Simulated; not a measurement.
Single-point calculation of TiMo17Te36 (charge −1) (part 1 of 3)

TiMo17Te36 (defect cell, 54 atoms in the cell, total charge −1), computed with DFT PBE, scalar-relativistic, plane waves, PAW, spin-polarised.

The structure derives from an entry of the Crystallography Open Database.

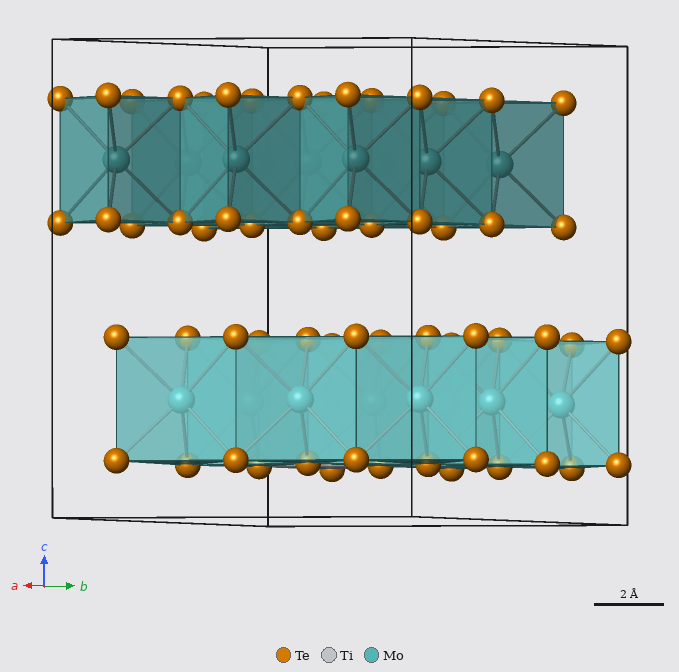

**Figure 1.** The input geometry (polyhedral view of the cell of the calculation, seen at an oblique angle; polyhedra are completed across the faces of the cell). An atom can appear more than once, as a periodic image.

Input file:
```yaml
crystal:
  lattice:
    - [10.5546, 0.0, 0.0]
    - [-5.2773, 9.140552, 0.0]
    - [0.0, 0.0, 13.9736]
  atoms:
    - { symbol: Te, position: [0.1109000612, 0.2220841743, 0.6205031535] }
    - { symbol: Te, position: [0.1107345019, 0.5553235836, 0.6203454573] }
    - { symbol: Te, position: [0.1107041889, 0.8886746382, 0.6203524673] }
    - { symbol: Te, position: [0.4443281675, 0.2223275748, 0.6203539595] }
    - { symbol: Te, position: [0.444323023, 0.5553119411, 0.6203322448] }
    - { symbol: Te, position: [0.4442534465, 0.8887815607, 0.6205410231] }
    - { symbol: Te, position: [0.7777370674, 0.222351216, 0.6203606476] }
    - { symbol: Te, position: [0.7776049069, 0.5554895992, 0.6199748699] }
    - { symbol: Te, position: [0.7776982282, 0.8887122294, 0.6203291605] }
    - { symbol: Te, position: [0.2236432536, 0.109555997, 0.1212006809], spin: 0.2 }
    - { symbol: Te, position: [0.2235517794, 0.4475710615, 0.1210389294], spin: 0.2 }
    - { symbol: Te, position: [0.2237836876, 0.7785599558, 0.117827208] }
    - { symbol: Te, position: [0.5544236084, 0.1093736091, 0.1177584614] }
    - { symbol: Te, position: [0.5543341634, 0.4439448985, 0.1212916215] }
    - { symbol: Te, position: [0.5542869707, 0.778431212, 0.1178194745] }
    - { symbol: Te, position: [0.8853979347, 0.1095828217, 0.1212262718], spin: 0.2 }
    - { symbol: Te, position: [0.889182487, 0.4439990277, 0.1213943704] }
    - { symbol: Te, position: [0.88921211, 0.778990666, 0.1214582488] }
    - { symbol: Te, position: [0.1109010501, 0.222089569, 0.8797141292] }
    - { symbol: Te, position: [0.110712027, 0.5553132805, 0.8798640759] }
    - { symbol: Te, position: [0.1106948486, 0.8886658043, 0.879864594] }
    - { symbol: Te, position: [0.4443463138, 0.2223336075, 0.8798379983] }
    - { symbol: Te, position: [0.4443465991, 0.5553256589, 0.8798609568] }
    - { symbol: Te, position: [0.4442731164, 0.8887882227, 0.8796819414] }
    - { symbol: Te, position: [0.7777246706, 0.2223642996, 0.8798492993] }
    - { symbol: Te, position: [0.7775995084, 0.5554845309, 0.8802165347] }
    - { symbol: Te, position: [0.777690597, 0.8886955316, 0.8798774025] }
    - { symbol: Te, position: [0.2236452445, 0.1095480878, 0.3792584038], spin: 0.2 }
    - { symbol: Te, position: [0.2235587391, 0.4475747568, 0.3794141133], spin: 0.2 }
    - { symbol: Te, position: [0.2238109669, 0.7785683743, 0.3826186985] }
    - { symbol: Te, position: [0.5544306991, 0.109347506, 0.3826734758] }
    - { symbol: Te, position: [0.5543356853, 0.443943045, 0.3791678366] }
    - { symbol: Te, position: [0.5542767685, 0.7784573263, 0.3826148496] }
    - { symbol: Te, position: [0.8853691867, 0.1095763077, 0.3792044244], spin: 0.2 }
    - { symbol: Te, position: [0.8891779004, 0.4439837798, 0.37907105] }
    - { symbol: Te, position: [0.8892238967, 0.7790029377, 0.3789983226] }
    - { symbol: Ti, position: [0.1110546901, 0.2225230549, 0.2502409693], spin: 0.15 }
    - { symbol: Mo, position: [0.1129343418, 0.5629613428, 0.2502385888], spin: 0.11 }
    - { symbol: Mo, position: [0.1131323703, 0.8834278893, 0.2502309428], spin: 0.12 }
    - { symbol: Mo, position: [0.4498395609, 0.220363382, 0.2502416582], spin: 0.11 }
    - { symbol: Mo, position: [0.4496129903, 0.5627536996, 0.2502337071], spin: 0.11 }
    - { symbol: Mo, position: [0.4442556544, 0.8888813719, 0.2502246201] }
    - { symbol: Mo, position: [0.7698620309, 0.2202678644, 0.2502246911], spin: 0.11 }
    - { symbol: Mo, position: [0.7774909131, 0.5556031349, 0.2502487703], spin: 0.08 }
    - { symbol: Mo, position: [0.7697451437, 0.8833781568, 0.2502329808], spin: 0.12 }
    - { symbol: Mo, position: [0.2221818937, 0.1108352123, 0.7501042484] }
    - { symbol: Mo, position: [0.2222048962, 0.4446489642, 0.7501016711] }
    - { symbol: Mo, position: [0.2218127186, 0.7775320952, 0.7501116632] }
    - { symbol: Mo, position: [0.5554867691, 0.1112146235, 0.7500955548] }
    - { symbol: Mo, position: [0.5557661896, 0.4445681521, 0.750092289] }
    - { symbol: Mo, position: [0.5554680221, 0.777543919, 0.7500938353] }
    - { symbol: Mo, position: [0.888348625, 0.1108184236, 0.7501057123] }
    - { symbol: Mo, position: [0.8885356578, 0.4446014294, 0.7500877048] }
    - { symbol: Mo, position: [0.8884772172, 0.777273305, 0.7500918446] }
magnetization:
  spin_polarized: true
total_charge: -1
basis:
  ecutwfc: 420
  fft_grid_basis: typed
kpoints:
  mp_grid: { grid: [3, 3, 1] }
hamiltonian:
  xc: pbe
  pseudopotentials: { kind: paw }
scf:
  occupations: { method: gaussian, width: 0.05 }
output:
  forces: true
  stress: false
  eigenvalues: true
  bader: true
  write_density: true
  volumetric_format: npy
  populations: true
```

Machine: 8 threads of Arm Neoverse N1, 24 GiB of memory available, shared host.

Run as:
```bash
dft run input.yaml --threads 8 --pin off --max-ram 16384MiB --backend cpu --events-out ev --progress --plain --runs-dir out
```

What the program printed:
```
Engine: dft, aarch64-unknown-linux-gnu
Pseudopotentials: kind: paw
Pseudopotential: Te, paw, valence charge 16, recommended cutoff 420 eV (normal), Te.paw
Pseudopotential: Ti, paw, valence charge 12, recommended cutoff 420 eV (normal), Ti.paw
Pseudopotential: Mo, paw, valence charge 14, recommended cutoff 420 eV (normal), Mo.paw
Functional definition: PBE
  parameter kappa = 0.804
  parameter beta = 0.06672455060314922
  exchange = pbe_x(kappa = kappa, mu = beta*pi^2/3)
  correlation = pbe_c(beta = beta)
Crystal: 54 atoms, lattice volume = 1348.101 Å³
Basis set: ecut = 420 eV, 26369 PW (Γ), exchange–correlation on 144×144×192 points (8 copies of the dense FFT grid, shifted against one another)
Bands: 498, of which v1, the nominal top of the filled ones, is band 414 counted from 1 (413 counted from 0)
Symmetry: 1 space group operations
Space group: P1 (ITA 1), of the structure as read, at distance tolerance 1.1e-4 Å
Magnetic group: BNS 1.1 (UNI 1), of the structure as read, at distance tolerance 1.1e-4 Å
k-points: 5 of 9 (time reversal used)
Non-local potential: Te, projectors of the file, l = 0: 2, l = 1: 2, l = 2: 2, l = 3: 2
Non-local potential: Ti, projectors of the file, l = 0: 3, l = 1: 2, l = 2: 3, l = 3: 1
Non-local potential: Mo, projectors of the file, l = 0: 3, l = 1: 2, l = 2: 2, l = 3: 1
PAW form: soft (Blöchl's): semilocal exchange-correlation on the pseudo side does not see the compensation charge
PAW one-centre angular grid: Te, 590 points (default); XC on 64 Gauss nodes
PAW one-centre angular grid: Ti, 590 points (default); XC on 64 Gauss nodes
PAW one-centre angular grid: Mo, 590 points (default); XC on 64 Gauss nodes
Initial density: superposition of atomic densities (chi_scale 0.1, normalization cell, long waves kept (reshape's long-wave potential 0.20 eV rms))
Starting moments: Σ|m| = 2.11 μB on 14 of 54 sites
Initial wavefunctions: pseudopotential atomic-orbital guess
Functional: x = pbe(κ = 0.804, μ = 0.2195149727645171), c = pbe(β = 0.06672455060314922)
SCF iter   1: F=—  HF=-338046.517698 eV  |F-HF|=—  |Δ(HF+E_count)|=         —  Δρ=2.72e-2 (↑2.71e-2 ↓2.72e-2)  dr2=8.89e1  dr2_m=4.87e-2  M=0.037 μB ∫|m|=0.191 μB  β_m=0.30  ethr=3.10e-3  ⟨swp⟩=6.0  Hψ=21073  notcnv=0  defer=9
Mixer restart at iter 1: flushing history
preconditioner: auto → Resta (q_TF=auto, 2.515 Å⁻¹)  ε∞=6.9  [insulator: Δε(μ)=0.177 eV  Ē_g=7.477 eV  σ=0.050 eV  W_gap=0.79  n_scr=340 (ndim 8)  ℏωp=18.2 eV  f_vac=0.006  D(μ)=15.39/eV (n_scr^D=60)  ε∞_Penn≈6.9]
spin=Collinear: Resta preconditioning applied to the charge; magnetization (m = ρ↑ − ρ↓) channel mixes plain (no charge-response kernel on spin).
SCF iter   2: F=—  HF=-338037.130915 eV  |F-HF|=—  |Δ(HF+E_count)|=    9.39e0  Δρ=1.44e-2 (↑1.44e-2 ↓1.41e-2)  dr2=2.40e1  dr2_m=2.18e-2  M=0.116 μB ∫|m|=0.193 μB  β_m=0.40  ethr=3.10e-3  ⟨swp⟩=3.0  Hψ=7732  notcnv=0  defer=769
SCF iter   3: F=—  HF=-338032.745131 eV  |F-HF|=—  |Δ(HF+E_count)|=    4.39e0  Δρ=7.59e-3 (↑7.59e-3 ↓7.54e-3)  dr2=5.42e0  dr2_m=4.75e-3  M=0.111 μB ∫|m|=0.159 μB  β_m=0.52  ethr=2.90e-3  ⟨swp⟩=2.3  Hψ=6120  notcnv=0  defer=759
SCF iter   4: F=—  HF=-338031.805868 eV  |F-HF|=—  |Δ(HF+E_count)|=   9.39e-1  Δρ=3.83e-3 (↑3.83e-3 ↓3.82e-3)  dr2=2.21e0  dr2_m=1.59e-4  M=0.116 μB ∫|m|=0.135 μB  β_m=0.52  ethr=6.55e-4  ⟨swp⟩=4.3  Hψ=9230  notcnv=0  defer=759
SCF iter   5: F=—  HF=-338031.731201 eV  |F-HF|=—  |Δ(HF+E_count)|=   7.47e-2  Δρ=2.28e-3 (↑2.27e-3 ↓2.28e-3)  dr2=7.82e-1  dr2_m=1.93e-5  M=0.105 μB ∫|m|=0.119 μB  β_m=0.51  ethr=2.67e-4  ⟨swp⟩=3.0  Hψ=7493  notcnv=0  defer=767
SCF iter   6: F=—  HF=-338031.686686 eV  |F-HF|=—  |Δ(HF+E_count)|=   4.45e-2  Δρ=7.24e-4 (↑7.19e-4 ↓7.24e-4)  dr2=5.72e-2  dr2_m=2.09e-6  M=0.105 μB ∫|m|=0.118 μB  β_m=0.71  ethr=9.46e-5  ⟨swp⟩=2.0  Hψ=5387  notcnv=0  defer=767
SCF iter   7: F=—  HF=-338031.692528 eV  |F-HF|=—  |Δ(HF+E_count)|=   5.84e-3  Δρ=7.22e-4 (↑7.22e-4 ↓7.16e-4)  dr2=8.48e-2  dr2_m=1.16e-6  M=0.109 μB ∫|m|=0.121 μB  β_m=0.71  ethr=6.92e-6  ⟨swp⟩=2.0  Hψ=8301  notcnv=0  defer=767
SCF iter   8: F=—  HF=-338031.689329 eV  |F-HF|=—  |Δ(HF+E_count)|=   3.20e-3  Δρ=2.86e-4 (↑2.86e-4 ↓2.79e-4)  dr2=8.58e-3  dr2_m=6.32e-7  M=0.110 μB ∫|m|=0.122 μB  β_m=0.71  ethr=6.92e-6  ⟨swp⟩=2.0  Hψ=5667  notcnv=0  defer=767
SCF iter   9: F=—  HF=-338031.690364 eV  |F-HF|=—  |Δ(HF+E_count)|=   1.03e-3  Δρ=9.94e-5 (↑9.94e-5 ↓9.74e-5)  dr2=9.99e-4  dr2_m=5.12e-7  M=0.112 μB ∫|m|=0.124 μB  β_m=0.86  ethr=1.04e-6  ⟨swp⟩=2.0  Hψ=8950  notcnv=0  defer=767
SCF iter  10: F=—  HF=-338031.690819 eV  |F-HF|=—  |Δ(HF+E_count)|=   4.56e-4  Δρ=3.93e-5 (↑3.93e-5 ↓3.69e-5)  dr2=1.63e-4  dr2_m=4.55e-7  M=0.117 μB ∫|m|=0.129 μB  β_m=0.90  ethr=1.21e-7  ⟨swp⟩=2.0  Hψ=8946  notcnv=0  defer=767
SCF iter  11: F=—  HF=-338031.690923 eV  |F-HF|=—  |Δ(HF+E_count)|=   1.04e-4  Δρ=4.17e-5 (↑3.76e-5 ↓4.17e-5)  dr2=2.33e-4  dr2_m=5.36e-7  M=0.121 μB ∫|m|=0.134 μB  β_m=0.74  ethr=1.97e-8  ⟨swp⟩=2.0  Hψ=8948  notcnv=0  defer=767
SCF iter  12: F=—  HF=-338031.690922 eV  |F-HF|=—  |Δ(HF+E_count)|=   6.53e-7  Δρ=1.71e-5 (↑1.63e-5 ↓1.71e-5)  dr2=3.32e-5  dr2_m=5.21e-7  M=0.123 μB ∫|m|=0.135 μB  β_m=0.75  ethr=1.97e-8  ⟨swp⟩=2.0  Hψ=8946  notcnv=0  defer=767
SCF iter  13: F=—  HF=-338031.690928 eV  |F-HF|=—  |Δ(HF+E_count)|=   5.93e-6  Δρ=1.60e-5 (↑1.60e-5 ↓1.55e-5)  dr2=3.26e-5  dr2_m=5.76e-7  M=0.126 μB ∫|m|=0.139 μB  β_m=0.63  ethr=4.02e-9  ⟨swp⟩=2.0  Hψ=6236  notcnv=0  defer=767
SCF iter  14: F=—  HF=-338031.690927 eV  |F-HF|=—  |Δ(HF+E_count)|=   7.13e-7  Δρ=9.14e-6 (↑9.14e-6 ↓8.76e-6)  dr2=4.41e-6  dr2_m=5.86e-7  M=0.127 μB ∫|m|=0.141 μB  β_m=0.72  ethr=3.94e-9  ⟨swp⟩=2.0  Hψ=5420  notcnv=0  defer=767
SCF iter  15: F=—  HF=-338031.690929 eV  |F-HF|=—  |Δ(HF+E_count)|=   1.85e-6  Δρ=1.11e-5 (↑1.11e-5 ↓9.85e-6)  dr2=1.09e-5  dr2_m=6.02e-7  M=0.131 μB ∫|m|=0.144 μB  β_m=0.72  ethr=5.33e-10  ⟨swp⟩=2.0  Hψ=9026  notcnv=0  defer=767
SCF iter  16: F=—  HF=-338031.690929 eV  |F-HF|=—  |Δ(HF+E_count)|=   6.55e-8  Δρ=7.98e-6 (↑7.22e-6 ↓7.98e-6)  dr2=1.80e-6  dr2_m=5.85e-7  M=0.135 μB ∫|m|=0.149 μB  β_m=0.86  ethr=5.33e-10  ⟨swp⟩=2.0  Hψ=7906  notcnv=0  defer=767
SCF iter  17: F=—  HF=-338031.690931 eV  |F-HF|=—  |Δ(HF+E_count)|=   1.32e-6  Δρ=1.02e-5 (↑1.01e-5 ↓1.02e-5)  dr2=1.03e-5  dr2_m=5.77e-7  M=0.140 μB ∫|m|=0.154 μB  β_m=0.72  ethr=2.18e-10  ⟨swp⟩=2.0  Hψ=7914  notcnv=0  defer=767  recentre
SCF iter  18: F=—  HF=-338031.690931 eV  |F-HF|=—  |Δ(HF+E_count)|=   9.70e-8  Δρ=7.77e-6 (↑7.66e-6 ↓7.77e-6)  dr2=2.49e-6  dr2_m=5.65e-7  M=0.144 μB ∫|m|=0.158 μB  β_m=0.86  ethr=2.18e-10  ⟨swp⟩=2.0  Hψ=9086  notcnv=0  defer=767
SCF iter  19: F=—  HF=-338031.690934 eV  |F-HF|=—  |Δ(HF+E_count)|=   3.40e-6  Δρ=7.26e-6 (↑5.95e-6 ↓7.26e-6)  dr2=2.52e-6  dr2_m=3.59e-7  M=0.172 μB ∫|m|=0.190 μB  β_m=0.91  ethr=2.18e-10  ⟨swp⟩=3.0  Hψ=10740  notcnv=0  defer=767
SCF iter  20: F=—  HF=-338031.690936 eV  |F-HF|=—  |Δ(HF+E_count)|=   2.13e-6  Δρ=6.57e-6 (↑6.57e-6 ↓6.52e-6)  dr2=5.39e-6  dr2_m=1.40e-7  M=0.193 μB ∫|m|=0.213 μB  β_m=0.83  ethr=2.18e-10  ⟨swp⟩=3.0  Hψ=9647  notcnv=0  defer=767
SCF iter  21: F=—  HF=-338031.690937 eV  |F-HF|=—  |Δ(HF+E_count)|=   6.63e-7  Δρ=2.96e-6 (↑2.17e-6 ↓2.96e-6)  dr2=9.36e-7  dr2_m=2.41e-8  M=0.223 μB ∫|m|=0.248 μB  β_m=0.81  ethr=2.18e-10  ⟨swp⟩=3.0  Hψ=10762  notcnv=0  defer=767
SCF iter  22: F=—  HF=-338031.690937 eV  |F-HF|=—  |Δ(HF+E_count)|=   4.06e-8  Δρ=1.17e-6 (↑1.16e-6 ↓1.17e-6)  dr2=2.24e-7  dr2_m=2.50e-10  M=0.217 μB ∫|m|=0.241 μB  β_m=0.79  ethr=1.13e-10  ⟨swp⟩=2.0  Hψ=9010  notcnv=0  defer=767
SCF iter  23: F=—  HF=-338031.690937 eV  |F-HF|=—  |Δ(HF+E_count)|=   7.16e-9  Δρ=7.39e-7 (↑7.39e-7 ↓6.14e-7)  dr2=1.33e-8  dr2_m=4.39e-9  M=0.214 μB ∫|m|=0.237 μB  β_m=0.90  ethr=2.71e-11  ⟨swp⟩=2.0  Hψ=9010  notcnv=0  defer=767
SCF iter  24: F=-338031.690937 eV  HF=-338031.690937 eV  |F-HF|=3.71e-8  |Δ(HF+E_count)|=   2.43e-8  Δρ=5.62e-7 (↑5.61e-7 ↓5.62e-7)  dr2=4.26e-8  dr2_m=6.28e-10  M=0.220 μB ∫|m|=0.244 μB  ethr=1.61e-12  ⟨swp⟩=10.7  Hψ=31690  notcnv=0
SCF 1 converged in 24 iterations: F = -338031.690937 eV  dr2 = 4.26e-8
  greatest PAW one-centre occupation: 0.999 electrons in one spin orbital (limit 2), on the Ti atom at site 36 (counted from 0), in its partial waves of l = 0
```

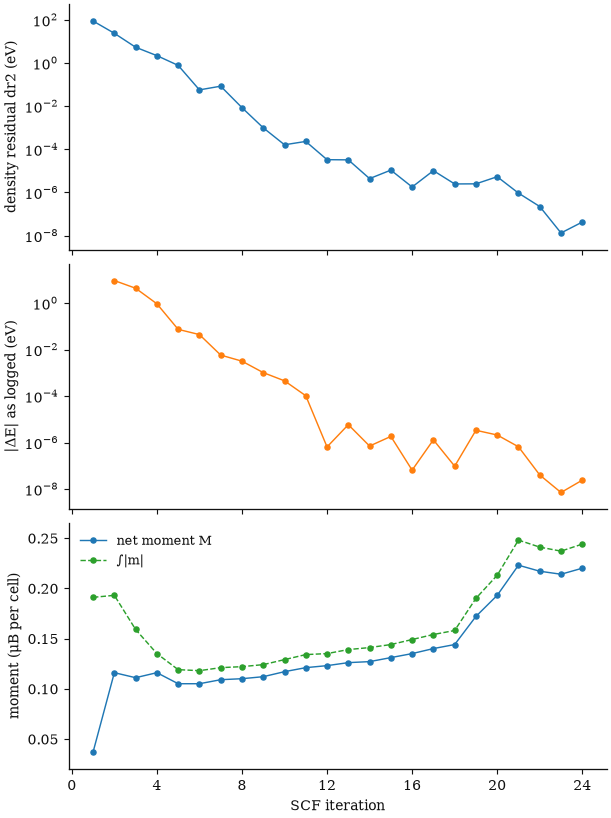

**Figure 2.** Convergence of the self-consistent field: density residual dr2, size of the energy change and magnetic moment against the SCF iteration. The residual falls unevenly and jumps up by a factor of two or more 4 times on the way down. The net moment goes from 0.0 to 0.2 μB per cell.

```
SCF converged after 24 iterations
Magnetization: 0.2197 μB (413.6099 up, 413.3901 down)
Absolute magnetization: 0.2447 μB (∫|ρ↑−ρ↓|, with the PAW one-centre terms)
Spin contamination: 0.0005 ħ² per cell (⟨S²⟩ above its minimum at these occupations)
Per-site moments (μB) at R_I (Å): [(-2.1599500911392552e-5, 1.1234152180416597), (0.00012144035338856138, 1.12292592141604), (0.00012020966564440909, 1.1229526779347152), (0.00011700234161140174, 1.1229068660064194), (0.00012120942774705723, 1.1229010248481734), (8.444779317698321e-5, 1.122961540021078), (0.00011662133533798987, 1.122881706693002), (-4.0957338051655856e-5, 1.1232961841540408), (0.00011944554379961122, 1.1228948887616876), (-0.0001197228190950954, 1.1298283212042952), (-7.177449839231722e-5, 1.1290028614812881), (0.00022977359706680755, 1.1148779528519144), (0.00027762655325688345, 1.1149171258407227), (0.001020304847040654, 1.1227181827235844), (0.0002486615060221558, 1.1147433873047685), (-0.00016817295139766206, 1.130018106511853), (0.0009943609022180445, 1.1227188896473987), (0.0009627531591964981, 1.1227351303338748), (-2.2721890305684293e-5, 1.123461300472288), (0.00011670413622264806, 1.1229840343497008), (0.00011540745532845616, 1.1230104359191047), (0.00011230846032340943, 1.1228943917394372), (0.00011647548348025861, 1.122928379026685), (8.034681067399251e-5, 1.1230648918292863), (0.00011187096075967434, 1.1229477025015615), (-4.329312699228697e-5, 1.1233401032978265), (0.00011471277737092556, 1.1229231813765725), (-0.00010695965272797396, 1.1297697116443892), (-5.960088791968914e-5, 1.1289034702425162), (0.00023344332600284146, 1.1148676220748448), (0.0002806123737783849, 1.1148303915060436), (0.0010249986022609887, 1.1225685641859346), (0.00025196641068015157, 1.114648056949814), (-0.000155328823954443, 1.129905365908017), (0.0009987757542943762, 1.1226265584922692), (0.0009673462017122941, 1.122613719217818), (0.024197743277395895, 1.1289034702425162), (0.01705698725804543, 1.1150352321453314), (0.018973970983147005, 1.1148676220748448), (0.016797900534881456, 1.1152465963879363), (0.01654802938267328, 1.115310983246708), (-0.00104572389498738, 1.1283645403252425), (0.017687130876128186, 1.1148303915060436), (0.014101040939540515, 1.1225685641859346), (0.019396603803537485, 1.114648056949814), (0.0007876197849770815, 1.1228943917394372), (0.0007731907461629208, 1.1229010248481734), (0.000653018692799322, 1.1230448619257878), (0.0006099636707323023, 1.122961540021078), (0.0011071725293032714, 1.1230582842548416), (0.00064187693644546, 1.1230088734387826), (0.0008057023452401889, 1.122881706693002), (0.0011310568789692948, 1.1230235769776438), (0.0011813260355773402, 1.1230911795978058)]
Free energy (F): -338031.690937 eV
Harris-Foulkes:  -338031.690937 eV  (|F-HF|=3.71e-8)
Internal energy: -338031.663130 eV  (E = F + TS)
E sigma→0 (E₀):  -338031.677033 eV
Entropy (-TS):   -0.027807 eV (-0.515 meV/atom)
Fermi energy:    12.493790 eV
--- Per-component energies (eV) ---
  E_band       = -10319.139701
  E_kinetic    = 14332.038235
  E_local      = -65692.431937  (includes V_loc(G=0)·N_el)
  E_nonlocal   = -8706.402163
  E_hartree    = 36935.340517
  E_xc         = -7718.509617
  E_vxc        = -7802.036232  (∫ρ·V_xc dr)
  E_paw        = -223332.592191  (= ΣΔE_a)
  E_vpaw       = -16320.979829  (= ΣTr[D̂ρ^β])
  E_aug_tail   = -0.005438  (compensation charges beyond the density's cutoff)
  E_ewald      = -83849.100536
  E_smearing   = -0.027807  (= −TS)
  E_closure    = 0.000000  (closes the sum)
  E_deformation_potential = -18.180237  (in the stress; not in F)
  Σ components = -338031.690937   (vs F -338031.690937, Δ=0.00e0)
```
